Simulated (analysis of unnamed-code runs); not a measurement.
# A hopping polaron: hole on Mn in MnCrF₅

In MnCrF₅ (C2/c) one electron was removed, and the hole traps itself on a Mn atom with the lattice distorted round it. The picture follows the energy (PBEsol+U, 56 atoms) while all atoms move in a straight line from the structure with the hole on one atom to that with it on another, 5.4 Å away, keeping the lowest state found at each point.

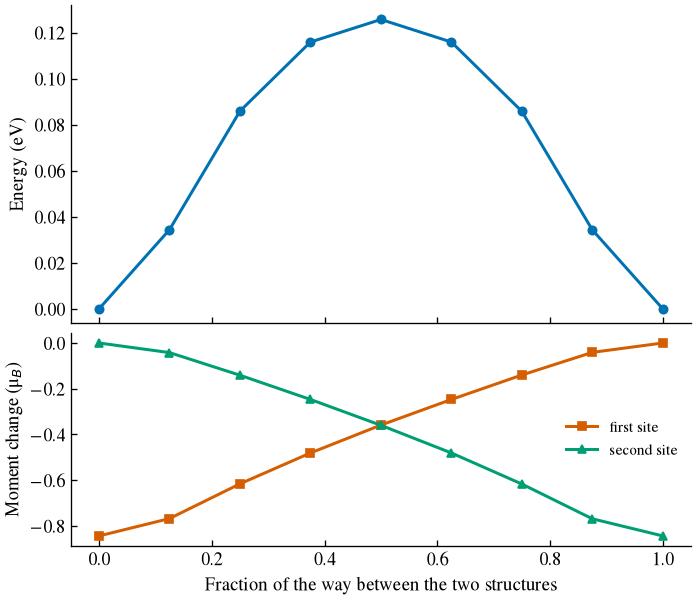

The energy rises to 0.13 eV halfway, and both ends are alike. At the start the hole sits on the first Mn atom, whose moment differs from that in the host by −0.84 μB; at the end it sits on the second. At the top both atoms share it (−0.36 and −0.36 μB). The straight line between the structures isn't the lowest path, and only a few of its points were run, so this is a rough figure for the barrier. Both the trapping and the barrier depend on the U that was chosen. The host's structure is taken as given; whether MnCrF₅ has it at room conditions isn't tested.

Unless a measurement is named, the values are calculated.

Measured cost of this study's runs, whether or not they are used above (PBEsol+U, spin-polarised, MnCrF5, 56 atoms, k-mesh 1×1×1, cutoff 420 eV), all on 8 threads of Arm Neoverse V2, shared host:

| run | charge | runs | wall time |
| --- | --- | --- | --- |
| relaxation of atoms | 0 | 1 | 47 s |
| relaxation of atoms | +1 | 2 | 65 to 66 s each |
| SCF, from a saved state | +1 | 10 | 11 to 15 s each |
| SCF | +1 | 1 | 16 s |

Each time is that of one step. Some steps read the files of earlier runs, which need not all be listed here.
